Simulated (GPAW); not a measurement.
Consider Zn on a Cd site in CdIn2Se4.

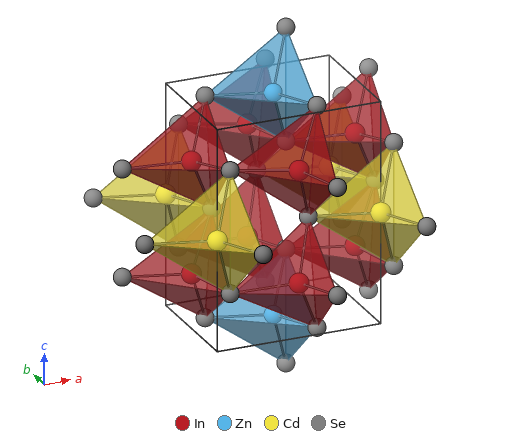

The structure (indium red, zinc blue, cadmium yellow, selenium grey). Some periodic images of atoms are drawn too.

```
In Zn Cd Se
1.0
    -2.91964    2.91964    5.99435
     2.91964   -2.91964    5.99435
     5.83927    5.83927    0.00000
In Zn Cd Se
4 1 1 8
Cartesian
  2.8970 -0.0208 2.9974
  2.9423 5.8601 2.9974
  -0.0208 2.8970 2.9974
  5.8601 2.9423 2.9974
  0.0000 0.0000 5.9834
  2.9196 2.9196 0.0023
  -1.5173 1.5173 4.6835
  4.2327 1.6066 4.5756
  1.4968 1.4968 7.3452
  4.5375 4.5375 1.3826
  1.5173 -1.5173 4.6835
  1.6066 4.2327 4.5756
  1.3018 1.3018 1.3826
  4.3425 4.3425 7.3452
```

Absorber: atom 5, with 2 Se at 2.51 Å and 2 Se at 2.52 Å (tetrahedral; the defect atom itself). Method: GPAW, PBE, excited-electron core hole (neutral cell), 14-atom cell with 7.3 Å between holes, 2×2×2 k points, dipole transitions, Gaussian full width 1.67 eV up to 4 eV, rising linearly to 3.5 eV at 25 eV.

Predict the near-edge structure at the Zn K edge.

Main maxima up to 27 eV above the zero (height): 4.6 eV (2.22), 11.0 eV (1.20), 18.0 eV (0.99) and 25.4 eV (0.98). A K edge sees empty p states on the absorber. The total-energy difference is 9691.74 eV. One term is added: -30.96 eV, since the hole is spin-paired here and a spin-polarised one costs that much less in the free atom (computed apart). The photon energy is then 9660.78 eV. The tabulated edge of the element is 9659 eV. The functional leaves an error of a few eV in such absolute values.

The Zn K spectrum (energy from the bottom of the conduction band, which holds the excited electron; intensity scaled to a mean of 1 over the first 20 eV):

| E (eV) | isotropic | ε ∥ x | ε ∥ z |
| --- | --- | --- | --- |
| -2.0 | 0.00 | 0.00 | 0.00 |
| -0.5 | 0.01 | 0.01 | 0.00 |
| 1.0 | 0.15 | 0.20 | 0.07 |
| 2.5 | 0.70 | 0.81 | 0.47 |
| 4.0 | 1.99 | 1.53 | 2.92 |
| 5.5 | 1.83 | 1.86 | 1.78 |
| 7.0 | 1.03 | 1.40 | 0.31 |
| 8.5 | 0.91 | 1.01 | 0.71 |
| 10.0 | 1.11 | 0.98 | 1.37 |
| 11.5 | 1.18 | 1.06 | 1.41 |
| 13.0 | 0.98 | 0.97 | 0.99 |
| 14.5 | 0.66 | 0.73 | 0.53 |
| 16.0 | 0.68 | 0.71 | 0.63 |
| 17.5 | 0.97 | 0.97 | 0.98 |
| 19.0 | 0.91 | 0.87 | 0.99 |
| 20.5 | 0.75 | 0.76 | 0.74 |
| 22.0 | 0.70 | 0.73 | 0.64 |
| 23.5 | 0.84 | 0.83 | 0.87 |
| 25.0 | 0.97 | 1.00 | 0.92 |
| 26.5 | 0.96 | 0.98 | 0.92 |

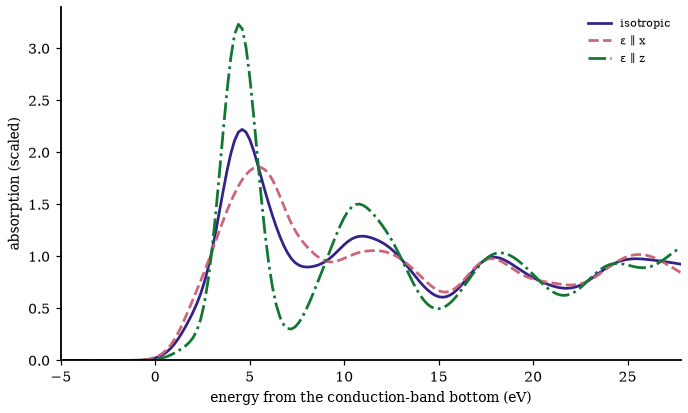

The Zn K edge.

The script folds with a Gaussian, whereas the core hole's own line is a Lorentzian, so the onset is too steep and the first peak too high. In so small a cell the defects form an ordered array, and no site is far from one. The mesh is coarse (0.46 Å⁻¹ between points), so small maxima may be mesh ripples. Lifetime broadening is put in by hand, and intensities beyond about 20 eV depend on it and on the partial waves; weight that the partial waves miss at high energy is lost.

What the underlying runs cost (GPAW, PBE, ZnCdIn4Se8, 14 atoms, cutoff 400 eV), all on 4 MPI ranks of Arm Neoverse V1, shared host:

| run | k-mesh | spectrum's k-mesh | empty bands | core hole | wall time |
| --- | --- | --- | --- | --- | --- |
| SCF | 3×3×3 | – | – | – | 41 s |
| core-level spectrum | 2×2×2 | 2×2×2 | 191 | XCH | 2.1 min |

[Banner, clock and machine lines of the logs are left out without a mark of their own.]

[Logs are printed without paths, hosts, clocks, repeated set-up lines and the standing remarks that a program may print on its own settings, such as how far it seeks lower states.]

[Hosts, paths, dates, database ids (printed as entryN), source tags and the programs' standing remarks are cut or masked in the printed files.]

[Lists of maxima count a maximum above −3 eV only where it reaches 4 % of the highest in the window and stands out from its surroundings by 2 % of it (1.5 % where it reaches 55 %); shoulders and weaker maxima are passed over, and of the rest the first, up to two pre-edge ones and the few strongest are named.]
